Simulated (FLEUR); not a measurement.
**A series of single points on Zn**

System: Zn (P6₃/mmc, 2 atoms in the cell).
Method: Kohn-Sham DFT of a periodic cell, PBE, all-electron, no spin polarisation (FLEUR MaX-R8.1 (later development tree)).

The 7 runs differ only in the geometry, by an even scaling of the cell at fixed fractional positions. The structure derives from an entry of the Crystallography Open Database.

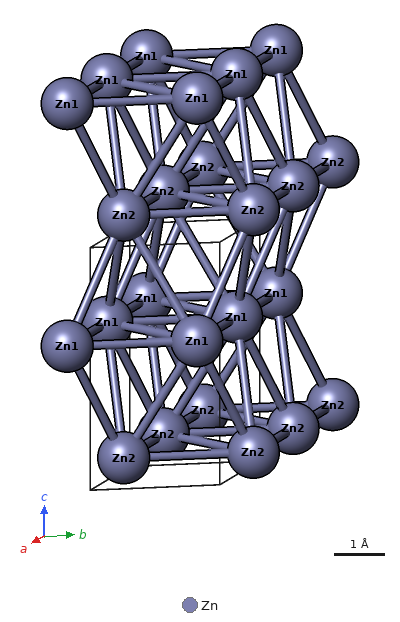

Figure 1. The structure of run 4 (ball-and-stick view of the cell of the calculation, repeated 3 × 2 × 2, seen slightly off an axis; atoms are numbered from 1 in the order of the input).

**Input of run 4**
```
<?xml version="1.0" encoding="UTF-8" standalone="no"?>
<fleurInput fleurInputVersion="0.39">
   <comment>
      Zn                                                                                                  
   </comment>
   <calculationSetup>
      <cutoffs Kmax="3.8" Gmax="11.8" GmaxXC="11.8" numbands="0"/>
      <scfLoop itmax="60" minDistance="0.00001" maxIterBroyd="15" imix="Anderson" alpha="0.05" precondParam="0.0" spinf="2.0" sdNocoIR="T"/>
      <coreElectrons ctail="T" frcor="F" kcrel="0" coretail_lmax="0"/>
      <xcFunctional name="pbe" relativisticCorrections="F"/>
      <magnetism jspins="1"/>
      <soc l_soc="F" theta="0.0" phi="0.0" spav="F"/>
      <expertModes spex="0" secvar="F"/>
      <geometryOptimization l_f="T" forcealpha="1.0" forcemix="BFGS" epsdisp="0.0005" epsforce="0.0002"/>
      <ldaU l_linMix="F" mixParam="0.05" spinf="1.0"/>
   </calculationSetup>
   <cell>
      <bzIntegration valenceElectrons="40.0" mode="hist" fermiSmearingEnergy="0.00183747">
         <kPointListSelection listName="default-1"/>
         <!-- k-points included here -->
         <xi:include xmlns:xi="http://www.w3.org/2001/XInclude" href="kpts.xml"> </xi:include>
      </bzIntegration>
      <!-- symmetry operations included here -->
      <xi:include xmlns:xi="http://www.w3.org/2001/XInclude" href="sym.xml"> </xi:include>
      <bulkLattice scale="1.0">
         <bravaisMatrix>
            <row-1>    5.0455687526819997     0.0000000000000000     0.0000000000000000</row-1>
            <row-2>   -2.5227843763409998     4.3695907163551642     0.0000000000000000</row-2>
            <row-3>    0.0000000000000000     0.0000000000000000     9.3843799347635990</row-3>
         </bravaisMatrix>
      </bulkLattice>
   </cell>
   <atomSpecies>
      <species name="Zinc (Zn)" element="Zn" atomicNumber="30">
         <mtSphere radius="2.27" gridPoints="773" logIncrement="0.016"/>
         <atomicCutoffs lmax="9" lnonsphr="7"/>
         <electronConfig flipSpins="F">
            <coreConfig>(1s1/2) (2s1/2) (2p1/2) (2p3/2)</coreConfig>
            <valenceConfig>(3s1/2) (3p1/2) (3p3/2) (4s1/2) (3d3/2) (3d5/2)</valenceConfig>
         </electronConfig>
         <energyParameters s="4" p="4" d="3" f="4"/>
         <lo type="SCLO" l="0" n="3" eDeriv="0"/>
         <lo type="SCLO" l="1" n="3" eDeriv="0"/>
         <lo type="SCLO" l="1" n="3" eDeriv="1"/>
         <lo type="HELO" l="2" n="4" eDeriv="0"/>
         <lo type="HELO" l="2" n="4" eDeriv="1"/>
         <lo type="SCLO" l="3" n="4" eDeriv="2"/>
      </species>
   </atomSpecies>
   <atomGroups>
      <atomGroup species="Zinc (Zn)">
         <relPos label="                   1">-1.000/3.000 1.000/3.000 -1.000/4.000</relPos>
         <relPos label="                   2">1.000/3.000 -1.000/3.000 1.000/4.000</relPos>
         <force calculate="T" relaxXYZ="TTT"/>
      </atomGroup>
   </atomGroups>
   <output dos="F" band="F" slice="F">
      <checks vchk="F" cdinf="F"/>
      <bandDOS minEnergy="-.5*Htr" maxEnergy="0.5*Htr" sigma="0.015" storeEVData="T"/>
      <vacuumDOS vacdos="F" integ="F" star="F" nstars="0" locx1="0.0" locy1="0.0" locx2="0.0" locy2="0.0" nstm="0" tworkf="0.0"/>
      <unfoldingBand unfoldBand="F" supercellX="1" supercellY="1" supercellZ="1"/>
      <plotting iplot="0" polar="F">
         <plot TwoD="T" vec1="  1.0  0.0  0.0" vec2="  0.0  1.0  0.0" vec3="  0.0  0.0  1.0" zero="  0.0  0.0  0.0" file="plot"/>
      </plotting>
      <chargeDensitySlicing numkpt="0" minEigenval="0.0" maxEigenval="0.0" nnne="0" pallst="F"/>
      <specialOutput eonly="F"/>
      <moessbauerParams electricFieldGradient="T" isomerShift="T" coreHyperfine="T" valenceHyperfine="T"/>
      <magneticCircularDichroism mcd="F" energyLo="-10.0" energyUp="0.0"/>
   </output>
  <!-- We include the file relax.xml here to enable relaxations (see documentation) -->
  <xi:include xmlns:xi="http://www.w3.org/2001/XInclude" href="relax.xml"> <xi:fallback/> </xi:include>
</fleurInput>
```

Command:
```bash
inpgen -f crystal.txt -profile fastHighL; fleur_MPI
```

Run 2 has the same physical settings and fractional positions; its lattice vectors (Å) are:
```
   2.633914    0.000000    0.000000
  -1.316957    2.281037    0.000000
   0.000000    0.000000    4.898884
```

**Results, with one run withheld**

```csv
run,volume per atom (Å³),"free energy per atom, from the lowest run given (meV)"
1,14.410,9.31
2,14.716,?
3,15.023,0.00
4,15.330,0.37
5,15.636,3.25
6,15.943,8.70
7,16.249,16.20
```

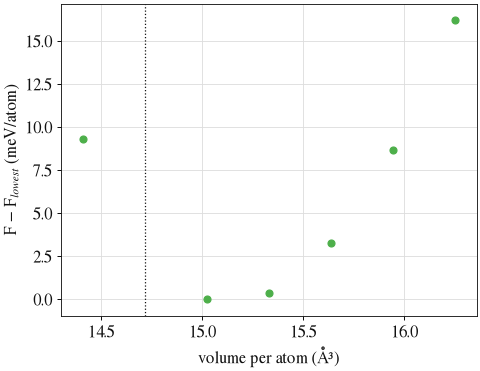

Figure 2. Free energy per atom of the runs given; the dotted line marks run 2.

Fit the runs given and predict run 2.

A cubic polynomial in V^(−2/3) (the Birch–Murnaghan form), fitted to the 6 runs given, misses them by at most 0.07 meV per atom. With x = V^(−2/3) − 0.16147 Å⁻², it reads F = 0.84881 − 1125.9 x + 2.9668e+05 x² + 1.3233e+06 x³ (meV per atom). At run 2 it gives 2.90 meV per atom, and the run itself gives 2.86. The fit has its minimum at 15.148 Å³ per atom, where V d²F/dV² gives 76.3 GPa. Cell shape and fractional positions are held, so this is the stiffness under even scaling; the relaxed bulk modulus wasn't computed.

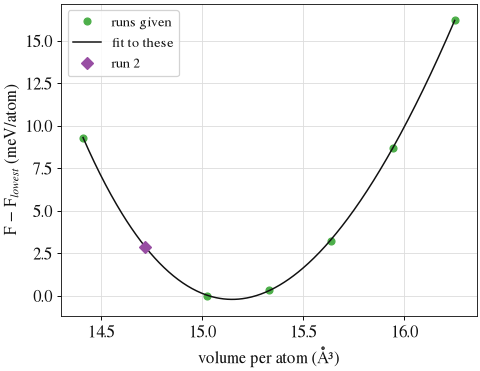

Figure 3. The fit and the withheld run.

**Output (run 2)**
```
Welcome to FLEUR        (www.flapw.de)
      MaX-Release 8.1          (www.max-centre.eu)

 ========== k-point set info ==========
 Selected k-point list: default-1
 k-point list type: mesh
 11 x 11 x 6
 Number of k points: 64

 ------------Calculation Setup---------------------------
 Number of MPI-tasks      :            1
 Number of PE/node        :            1
 Number of OMP-threads    :            1
 Most efficient MPI parallelization for:
           1           2           4           8          16          32          64
 Additional eigenvalue parallelization possible
 Number of basis functions:          277
 Approximate size of matrices (H+S) per k-point:         0.001 GB
 --------------------------------------------------------

 Iteration:     1   Distance:      10.58939055 me/bohr^3

 Iteration:     2   Distance:       8.72702953 me/bohr^3

 Iteration:     3   Distance:       3.95717325 me/bohr^3

 Iteration:     4   Distance:       2.41859421 me/bohr^3

 Iteration:     5   Distance:       1.80542659 me/bohr^3

 Iteration:     6   Distance:       0.14573964 me/bohr^3

 Iteration:     7   Distance:       0.18887078 me/bohr^3

 Iteration:     8   Distance:       0.02052385 me/bohr^3

 Iteration:     9   Distance:       0.02795983 me/bohr^3

 Iteration:    10   Distance:       0.00049829 me/bohr^3

 Iteration:    11   Distance:       0.00050602 me/bohr^3

 Iteration:    12   Distance:       0.00007039 me/bohr^3

 Iteration:    13   Distance:       0.00000695 me/bohr^3

 ********************************************************************
 Run finished successfully
 Stop message:
   all done
 ********************************************************************
```

Wall time of the runs with 2 atoms in the input: PBE equation of state (6 runs), 19 to 22 s each; PBE single point, 40 s. They ran on one thread of Arm Neoverse V1. Each time covers all that its run computed. The hosts were shared with other jobs.
